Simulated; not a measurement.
**LaSi2Ru3: parallel and opposed starts**

Aim: find out whether LaSi2Ru3 carries moments, and which collinear order costs least.

Calculated with an electronic-structure code; PBE; plane-wave spin-polarised DFT, collinear, default PAW files, self-consistent single point.

## 1. Set-up

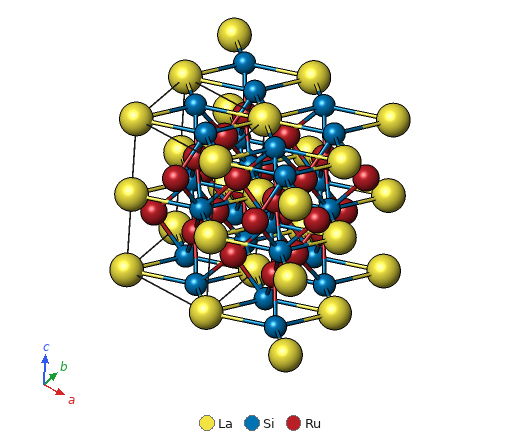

The cell as given, slightly off an axis (lanthanum yellow, silicon blue, ruthenium red). 2×2×1 cells are drawn. Some periodic images of atoms are drawn too.

## 2. Start 1: ferro ++++++

The first start has every moment pointing the same way.

input.yaml reads:

```yaml
crystal:
  lattice:
    - [5.676, 0.0, 0.0]
    - [-2.838, 4.9155601919, 0.0]
    - [0.0, 0.0, 7.12]
  atoms:
    - { symbol: La, position: [0.0, 0.0, 0.0] }
    - { symbol: La, position: [0.0, 0.0, 0.5] }
    - { symbol: Si, position: [0.3333333333, 0.6666666667, 0.0] }
    - { symbol: Si, position: [0.6666666667, 0.3333333333, 0.5] }
    - { symbol: Si, position: [0.6666666667, 0.3333333333, 0.0] }
    - { symbol: Si, position: [0.3333333333, 0.6666666667, 0.5] }
    - { symbol: Ru, position: [0.48, 0.99, 0.25], spin: 1.5 }
    - { symbol: Ru, position: [0.49, 0.48, 0.75], spin: 1.5 }
    - { symbol: Ru, position: [0.01, 0.49, 0.25], spin: 1.5 }
    - { symbol: Ru, position: [0.52, 0.01, 0.75], spin: 1.5 }
    - { symbol: Ru, position: [0.51, 0.52, 0.25], spin: 1.5 }
    - { symbol: Ru, position: [0.99, 0.51, 0.75], spin: 1.5 }
magnetization:
  spin_polarized: true
kpoints:
  mp_grid: { grid: [10, 10, 6] }
hamiltonian:
  xc: pbe
scf:
  occupations: { method: fermi_dirac, width: 0.1 }
  lower_state_search: "off"
checkpoint:
  write: ground.run
  compress: false
  write_wavefunctions: false
  write_every: 100000
output:
  write_density: true
  write_potential: true
  elf: true
  volumetric_format: npy
```

Run with:

```
$ dft run input.yaml --threads 4 --pin off --max-ram 15360MiB --backend cpu --events-out ev --progress --plain --runs-dir out
```

Numbers of over 12 decimals in the logs are rounded to 6 here.

What it wrote:

```text
Engine: dft, aarch64-unknown-linux-gnu
Pseudopotentials: kind: paw
Pseudopotential: La, paw, valence charge 11, recommended cutoff 420 eV (normal), La.paw
Pseudopotential: Si, paw, valence charge 4, recommended cutoff 420 eV (normal), Si.paw
Pseudopotential: Ru, paw, valence charge 16, recommended cutoff 420 eV (normal), Ru.paw
Functional definition: PBE
  parameter kappa = 0.804
  parameter beta = 0.066725
  exchange = pbe_x(kappa = kappa, mu = beta*pi^2/3)
  correlation = pbe_c(beta = beta)
Crystal: 12 atoms, lattice volume = 198.653 Å³
Basis set: ecut = 420 eV, 3899 PW (Γ)
Bands: 86, of which v1, the nominal top of the filled ones, is band 67 counted from 1 (66 counted from 0)
Symmetry: 12 space group operations
Space group: P63/m (ITA 176), of the structure as read, at distance tolerance 5.8e-5 Å
Magnetic group: BNS 176.143 (UNI 1373), of the structure as read, at distance tolerance 5.8e-5 Å
k-points: 72 of 600
Non-local potential: La, projectors of the file, l = 0: 3, l = 1: 2, l = 2: 2, l = 3: 3
Non-local potential: Si, projectors of the file, l = 0: 2, l = 1: 2, l = 2: 2
Non-local potential: Ru, projectors of the file, l = 0: 3, l = 1: 2, l = 2: 2, l = 3: 1
PAW form: soft (Blöchl's): semilocal exchange-correlation on the pseudo side does not see the compensation charge
PAW one-centre angular grid: La, 590 points (default); XC on 64 Gauss nodes
PAW one-centre angular grid: Si, 110 points (default); XC on 64 Gauss nodes
PAW one-centre angular grid: Ru, 590 points (default); XC on 64 Gauss nodes
Initial density: superposition of atomic densities (chi_scale 0.1, normalization cell, long waves kept (reshape's long-wave potential 0.00 eV rms))
Starting moments: Σ|m| = 9 μB on 6 of 12 sites
Initial wavefunctions: pseudopotential atomic-orbital guess
Functional: x = pbe(κ = 0.804, μ = 0.219515), c = pbe(β = 0.066725)
SCF iter   1: F=—  HF=-50338.651680 eV  |F-HF|=—  |Δ(HF+E_count)|=         —  Δρ=1.42e-1 (↑1.42e-1 ↓8.25e-2)  dr2=2.01e2  dr2_m=3.18e0  M=3.472 μB ∫|m|=4.495 μB  β_m=0.30  ethr=3.10e-3  ⟨swp⟩=5.5  Hψ=40929  notcnv=0
preconditioner: auto → Kerker (q_TF=auto, 2.555 Å⁻¹)  [metal: Δε(μ)=0.005 eV  Ē_g=6.320 eV  σ=0.100 eV  W_gap=0.01  n_scr=52 (ndim 8)  ℏωp=23.9 eV  f_vac=0.000  D(μ)=16.27/eV (n_scr^D=212)]
spin=Collinear: Kerker preconditioning applied to the charge; magnetization (m = ρ↑ − ρ↓) channel mixes plain (no charge-response kernel on spin).
SCF iter   2: F=—  HF=-50323.277849 eV  |F-HF|=—  |Δ(HF+E_count)|=    1.54e1  Δρ=4.82e-2 (↑4.82e-2 ↓3.11e-2)  dr2=4.09e0  dr2_m=1.94e0  M=2.682 μB ∫|m|=3.492 μB  β_m=0.30  ethr=3.10e-3  ⟨swp⟩=7.8  Hψ=36310  notcnv=0  defer=21
SCF iter   3: F=—  HF=-50322.908080 eV  |F-HF|=—  |Δ(HF+E_count)|=   3.70e-1  Δρ=3.15e-2 (↑3.15e-2 ↓2.87e-2)  dr2=1.36e0  dr2_m=1.23e0  M=2.216 μB ∫|m|=2.971 μB  β_m=0.30  ethr=3.05e-3  ⟨swp⟩=3.6  Hψ=18202  notcnv=0  defer=514
SCF iter   4: F=—  HF=-50322.777344 eV  |F-HF|=—  |Δ(HF+E_count)|=   1.31e-1  Δρ=2.37e-2 (↑1.90e-2 ↓2.37e-2)  dr2=3.36e-1  dr2_m=7.63e-1  M=1.880 μB ∫|m|=2.592 μB  β_m=0.30  ethr=1.02e-3  ⟨swp⟩=5.3  Hψ=28313  notcnv=0  defer=554
SCF iter   5: F=—  HF=-50322.829858 eV  |F-HF|=—  |Δ(HF+E_count)|=   5.25e-2  Δρ=1.69e-2 (↑1.69e-2 ↓1.51e-2)  dr2=6.00e-2  dr2_m=4.55e-1  M=1.698 μB ∫|m|=2.356 μB  β_m=0.30  ethr=2.51e-4  ⟨swp⟩=7.0  Hψ=30554  notcnv=0  defer=517
SCF iter   6: F=—  HF=-50322.898569 eV  |F-HF|=—  |Δ(HF+E_count)|=   6.87e-2  Δρ=1.30e-2 (↑1.30e-2 ↓1.27e-2)  dr2=1.47e-2  dr2_m=2.98e-1  M=1.474 μB ∫|m|=2.074 μB  β_m=0.30  ethr=4.48e-5  ⟨swp⟩=7.4  Hψ=28280  notcnv=0  defer=195
SCF iter   7: F=—  HF=-50322.945184 eV  |F-HF|=—  |Δ(HF+E_count)|=   4.66e-2  Δρ=1.05e-2 (↑1.05e-2 ↓1.03e-2)  dr2=8.47e-4  dr2_m=1.98e-1  M=1.291 μB ∫|m|=1.831 μB  β_m=0.30  ethr=1.09e-5  ⟨swp⟩=4.6  Hψ=27499  notcnv=0  defer=71
Mixer restart at iter 7: flushing history
spin-set hold released at iteration 7 (site moments contracting): the magnetisation degrees of freedom join the quasi-Newton model from the next iteration; the mixer history was flushed
SCF iter   8: F=—  HF=-50322.977738 eV  |F-HF|=—  |Δ(HF+E_count)|=   3.26e-2  Δρ=8.58e-3 (↑8.55e-3 ↓8.58e-3)  dr2=7.53e-4  dr2_m=1.33e-1  M=1.134 μB ∫|m|=1.621 μB  β_m=0.48  ethr=6.32e-7  ⟨swp⟩=2.6  Hψ=23606  notcnv=0  defer=46
SCF iter   9: F=—  HF=-50323.048083 eV  |F-HF|=—  |Δ(HF+E_count)|=   7.03e-2  Δρ=3.24e-3 (↑3.24e-3 ↓2.81e-3)  dr2=7.61e-4  dr2_m=1.66e-2  M=0.555 μB ∫|m|=0.821 μB  β_m=0.82  ethr=5.62e-7  ⟨swp⟩=3.2  Hψ=29102  notcnv=0  defer=48
SCF iter  10: F=—  HF=-50323.064274 eV  |F-HF|=—  |Δ(HF+E_count)|=   1.62e-2  Δρ=1.28e-3 (↑7.23e-4 ↓1.28e-3)  dr2=2.08e-3  dr2_m=1.65e-3  M=0.201 μB ∫|m|=0.303 μB  β_m=0.91  ethr=5.62e-7  ⟨swp⟩=3.1  Hψ=26750  notcnv=0  defer=49
SCF iter  11: F=—  HF=-50323.066589 eV  |F-HF|=—  |Δ(HF+E_count)|=   2.31e-3  Δρ=6.15e-4 (↑6.15e-4 ↓2.87e-4)  dr2=9.45e-4  dr2_m=2.87e-4  M=0.080 μB ∫|m|=0.116 μB  β_m=0.95  ethr=5.62e-7  ⟨swp⟩=2.6  Hψ=23772  notcnv=0  defer=46
SCF iter  12: F=—  HF=-50323.066938 eV  |F-HF|=—  |Δ(HF+E_count)|=   3.49e-4  Δρ=8.34e-5 (↑7.65e-5 ↓8.34e-5)  dr2=1.73e-5  dr2_m=9.07e-6  M=0.006 μB ∫|m|=0.010 μB  β_m=0.98  ethr=5.62e-7  ⟨swp⟩=2.1  Hψ=21569  notcnv=0  defer=43
SCF iter  13: F=—  HF=-50323.067224 eV  |F-HF|=—  |Δ(HF+E_count)|=   2.86e-4  Δρ=1.34e-5 (↑1.34e-5 ↓1.14e-5)  dr2=1.35e-7  dr2_m=2.30e-7  M=-0.000 μB ∫|m|=0.001 μB  β_m=0.99  ethr=1.29e-8  ⟨swp⟩=2.0  Hψ=22388  notcnv=0  defer=47
iter 14 did not close the SCF: its close was put off for a magnetic moment that had not settled (scf_convergence_deferred on its scf_iter line)
SCF iter  14: F=-50323.067224 eV  HF=-50323.067224 eV  |F-HF|=3.93e-10  |Δ(HF+E_count)|=   2.63e-7  Δρ=2.28e-6 (↑2.05e-6 ↓2.28e-6)  dr2=1.22e-8  dr2_m=5.67e-9  M=-0.000 μB ∫|m|=0.000 μB  β_m=0.99  ethr=7.46e-11  ⟨swp⟩=10.1  Hψ=52866  notcnv=0
iter 15 did not close the SCF: its close was put off for a magnetic moment that had not settled (scf_convergence_deferred on its scf_iter line)
SCF iter  15: F=-50323.067224 eV  HF=-50323.067224 eV  |F-HF|=2.62e-10  |Δ(HF+E_count)|=   9.34e-9  Δρ=3.86e-7 (↑3.86e-7 ↓3.43e-7)  dr2=1.98e-10  dr2_m=1.69e-10  M=0.000 μB ∫|m|=0.000 μB  β_m=1.00  ethr=9.11e-12  ⟨swp⟩=2.0  Hψ=33416  notcnv=0
SCF iter  16: F=-50323.067224 eV  HF=-50323.067224 eV  |F-HF|=1.46e-11  |Δ(HF+E_count)|=  3.78e-10  Δρ=9.40e-8 (↑9.40e-8 ↓7.23e-8)  dr2=2.88e-11  dr2_m=7.21e-12  M=0.000 μB ∫|m|=0.000 μB  ethr=1.00e-12  ⟨swp⟩=1.7  Hψ=32966  notcnv=0
WARN: the starting moments were not kept: the SCF closed with an absolute magnetisation of 1.3e-5 μB, where they sum to 9 μB in size (6 sites). That is at most 0.1 of that sum. Measured as dr2_m measures the in/out step, that magnetisation stands 9.1e-12 eV from none, at or under the dr2_threshold of 1.0e-7 eV: it is no larger than a step whose dr2_m would equal this threshold. The system may hold no moment; this SCF [...]
SCF 1 converged in 16 iterations: F = -50323.067224 eV  dr2 = 2.88e-11
  greatest PAW one-centre occupation: 0.998 electrons in one spin orbital (limit 2), on the Ru atom at site 11 (counted from 0), in its partial waves of l = 0
SCF converged after 16 iterations
Magnetization: 0.0000 μB (67.0000 up, 67.0000 down)
Absolute magnetization: 0.0000 μB (∫|ρ↑−ρ↓|, with the PAW one-centre terms)
Spin contamination: 0.0000 ħ² per cell (⟨S²⟩ above its minimum at these occupations)
Per-site moments (μB) at R_I (Å): [(7.304160711632445e-8, 1.351779), (7.304160711365117e-8, 1.351779), (-1.696344187620808e-7, 0.984980), (-1.696344187132554e-7, 0.984980), (-1.6963441871008612e-7, 0.984980), (-1.696344187649537e-7, 0.984980), (1.266956725298528e-6, 0.984980), (1.2669567249596026e-6, 0.984980), (1.2669567252371853e-6, 0.984980), (1.266956725307958e-6, 0.984980), (1.2669567249893578e-6, 0.984980), (1.2669567252128926e-6, 0.984980)]
Free energy (F): -50323.067224 eV
Harris-Foulkes:  -50323.067224 eV  (|F-HF|=1.46e-11)
Internal energy: -50322.747504 eV  (E = F + TS)
E sigma→0 (E₀):  -50322.907364 eV
Entropy (-TS):   -0.319721 eV (-26.643 meV/atom)
Fermi energy:    16.309693 eV
--- Per-component energies (eV) ---
  E_band       = -727.206518
  E_kinetic    = 3664.939848
  E_local      = -11802.631750  (includes V_loc(G=0)·N_el)
  E_nonlocal   = 2361.606075
  E_hartree    = 4228.640497
  E_xc         = -1653.951132
  E_vxc        = -1932.341836  (∫ρ·V_xc dr)
  E_paw        = -33654.478156  (= ΣΔE_a)
  E_vpaw       = -1476.059309  (= ΣTr[D̂ρ^β])
  E_aug_tail   = -0.000991  (compensation charges beyond the density's cutoff)
  E_ewald      = -13466.871894
  E_smearing   = -0.319721  (= −TS)
  E_closure    = 0.000000  (closes the sum)
  Σ components = -50323.067224   (vs F -50323.067224, Δ=0.00e0)
--- Band table (eV; the first three rows and the last of 144) ---
  k-point 0 ↑: bands = [... 63 lower, 15.8601, 16.2028, 16.2028, 16.2412, 16.2412, 16.3523, 16.6746, 16.6746, ... 15 higher]
  k-point 1 ↑: bands = [... 63 lower, 15.8818, 16.2925, 16.2925, 16.3072, 16.4828, 16.4828, 16.7761, 16.8160, ... 15 higher]
  k-point 2 ↑: bands = [... 63 lower, 15.9226, 16.1937, 16.3569, 16.5253, 16.5253, 16.7885, 16.7885, 17.3210, ... 15 higher]
  k-point 71 ↓: bands = [... 63 lower, 15.5695, 15.6068, 15.6068, 16.6983, 16.6983, 17.8100, 17.8100, 18.1029, ... 15 higher]
```

The job ended after 72 s (4 threads of Arm Neoverse V2, shared host; peak memory 1.8 GiB).

The column dr2 measures how far the density is from self-consistency, as an energy; F and HF (Harris–Foulkes) agree once it is small.

The site moment vanishes on all atoms.

The run ends non-magnetic by the rule used here (no moment over 0.15 μB; the largest is 0.000).

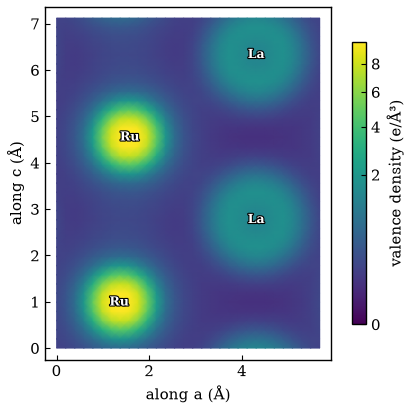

Valence density in the ac plane at fractional y = 0.000, with atoms of La and Ru within 0.2 Å of it. It is the smooth field of the valence electrons, not physical close to the nuclei. The map starts off the cell's origin, so that atoms lie inside it. The colour scale is stretched toward low values.

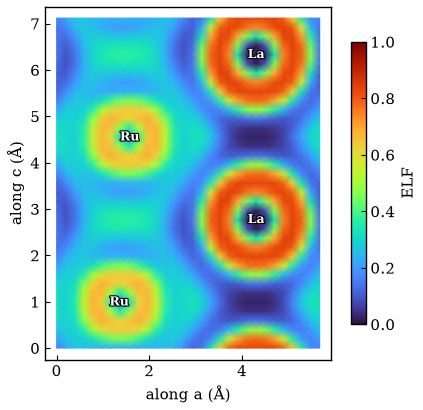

ELF in the ac plane at fractional y = 0.000, with atoms of La and Ru within 0.2 Å of it. It is the smooth field of the valence electrons, not physical close to the nuclei. The map starts off the cell's origin, so that atoms lie inside it.

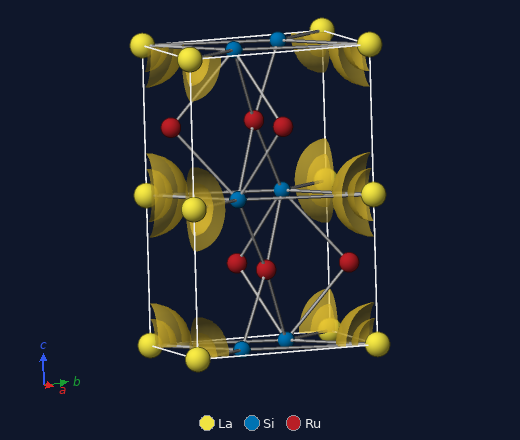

Surface of ELF = 0.77.

## 3. Order 2, typed as antiferro +++−−−

Now an order with opposed moments, at the same cutoff and smearing.

input.yaml, the sections that differ from step 2:

```yaml
crystal:
  lattice:
    - [5.676, 0.0, 0.0]
    - [-2.838, 4.9155601919, 0.0]
    - [0.0, 0.0, 7.12]
  atoms:
    - { symbol: La, position: [0.0, 0.0, 0.0] }
    - { symbol: La, position: [0.0, 0.0, 0.5] }
    - { symbol: Si, position: [0.3333333333, 0.6666666667, 0.0] }
    - { symbol: Si, position: [0.6666666667, 0.3333333333, 0.5] }
    - { symbol: Si, position: [0.6666666667, 0.3333333333, 0.0] }
    - { symbol: Si, position: [0.3333333333, 0.6666666667, 0.5] }
    - { symbol: Ru, position: [0.48, 0.99, 0.25], spin: 1.5 }
    - { symbol: Ru, position: [0.49, 0.48, 0.75], spin: 1.5 }
    - { symbol: Ru, position: [0.01, 0.49, 0.25], spin: 1.5 }
    - { symbol: Ru, position: [0.52, 0.01, 0.75], spin: -1.5 }
    - { symbol: Ru, position: [0.51, 0.52, 0.25], spin: -1.5 }
    - { symbol: Ru, position: [0.99, 0.51, 0.75], spin: -1.5 }
# magnetization, kpoints, hamiltonian, scf, checkpoint: as in step 2
# output: removed
```

What it wrote:

```text
[...]
Crystal: 12 atoms, lattice volume = 198.653 Å³
Basis set: ecut = 420 eV, 3899 PW (Γ)
Bands: 86, of which v1, the nominal top of the filled ones, is band 67 counted from 1 (66 counted from 0)
Symmetry: 2 space group operations
[...]
k-points: 208 of 600 (time reversal used)
[...]
Starting moments: Σ|m| = 9 μB on 6 of 12 sites
Starting magnetic order: antiferromagnet; an inversion exchanges its spin sublattices: spin-degenerate at every k-point
[...]
SCF iter   1: F=—  HF=-50338.604906 eV  |F-HF|=—  |Δ(HF+E_count)|=         —  Δρ=1.17e-1 (↑1.17e-1 ↓1.17e-1)  dr2=2.04e2  dr2_m=3.47e0  M=-0.000 μB ∫|m|=3.792 μB  β_m=0.30  ethr=3.10e-3  ⟨swp⟩=5.6  Hψ=122196  notcnv=0
[...]
SCF iter  19: F=-50323.067224 eV  HF=-50323.067224 eV  |F-HF|=9.11e-9  |Δ(HF+E_count)|=   5.29e-9  Δρ=9.06e-7 (↑8.02e-7 ↓9.06e-7)  dr2=9.91e-9  dr2_m=1.31e-10  M=-0.000 μB ∫|m|=0.000 μB  ethr=6.63e-11  ⟨swp⟩=1.2  Hψ=73412  notcnv=0
[...]
SCF 1 converged in 19 iterations: F = -50323.067224 eV  dr2 = 9.91e-9
[...]
SCF converged after 19 iterations
Magnetization: -0.0000 μB (67.0000 up, 67.0000 down)
Absolute magnetization: 0.0000 μB (∫|ρ↑−ρ↓|, with the PAW one-centre terms)
[...]
Per-site moments (μB) at R_I (Å): [(9.423858513170383e-9, 1.351779), (9.423858549430259e-9, 1.351779), (3.3120984464323104e-8, 0.984980), (-2.3732522798302383e-10, 0.984980), (-2.3732527281757483e-10, 0.984980), (3.3120984480240004e-8, 0.984980), (4.916510969154237e-6, 0.984980), (-3.704449824093595e-6, 0.984980), (4.884371715642132e-6, 0.984980), (-5.046262168239241e-6, 0.984980), (3.496872707485253e-6, 0.984980), (-5.020048401259513e-6, 0.984980)]
Free energy (F): -50323.067224 eV
[...]
Internal energy: -50322.747504 eV  (E = F + TS)
E sigma→0 (E₀):  -50322.907364 eV
Entropy (-TS):   -0.319720 eV (-26.643 meV/atom)
Fermi energy:    16.309691 eV
[...]
```

It took 5.5 min on 4 threads; peak memory 4.2 GiB; 22 min of CPU time.

The site moment vanishes on all atoms.

The run ends non-magnetic by the rule used here (no moment over 0.15 μB; the largest is 0.000).

## 4. Results

| Property | Result |
| --- | --- |
| lowest state found | non-magnetic |
| starts that kept a moment | 0 of 2 |

None of the 2 starts keeps a moment, so these runs find no magnetism at this level; orders in larger cells may still exist. The runs' energies spread over under 0.001 meV an atom.

To bear in mind: Only free energies at a smearing of 0.1 eV are compared; with states at the Fermi level the differences shift at zero width. Only 1 distinct collinear end states were compared; further patterns, canted and longer-period orders are not in the ranking. The cell is a database entry; whether it is the phase that this substance takes at low temperature was not checked, so the results belong to this structure alone. The program's own search for lower states was off in the run that this rests on.

[Logs and program files are shortened in this print: banners, set-up blocks, solver, clock and traceback lines can be left out without a mark of their own.]

[Logs are printed without paths, hosts, clocks, repeated set-up lines and the standing remarks that a program may print on its own settings, such as how far it seeks lower states.]

[Hosts, paths, dates, database ids (printed as entryN), source tags and the programs' standing remarks are cut or masked in the printed files.]

[Where a cell is said to come from a database of computed structures, the database is the Materials Project.]
